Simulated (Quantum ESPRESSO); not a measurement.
# Ba: projected density of states

Barium (Ba), cubic, space group Im3̄m (No. 229), with a = 5.013 Å. Computed with PBE in Quantum ESPRESSO (a plane-wave cutoff of 544 eV and 12 × 12 × 12 k-points). The curves are smoothed (Gaussian, σ = 0.17 eV). Zero is the Fermi level.

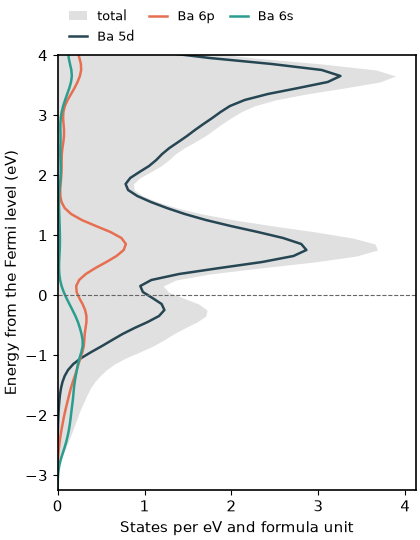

At the Fermi level the density of states is 1.4 states per eV and formula unit, mainly Ba 5d (76 %) with Ba 6p (17 %). That is read off the smoothed curve; the run's unsmoothed value, 1.2, hangs more on the mesh. The tallest filled peak in the plot stands near −0.2 eV and is mainly Ba 5d (71 %) with Ba 6p (18 %).

Measured cost of this study's runs, whether or not they are used above (PBE, Ba, 1 atom, k-mesh 12×12×12, cutoff 544.2 eV), all on 4 MPI ranks of Intel Xeon 6975P-C (Granite Rapids), shared host:

| program | run | wall time |
| --- | --- | --- |
| Quantum ESPRESSO's pw.x | SCF | 6.2 s |
| Quantum ESPRESSO's projwfc.x | projections | 1.5 s |

Each time is that of one step. Some steps read the files of earlier runs, which need not all be listed here.

[This study's Quantum ESPRESSO runs used version 7.5.]
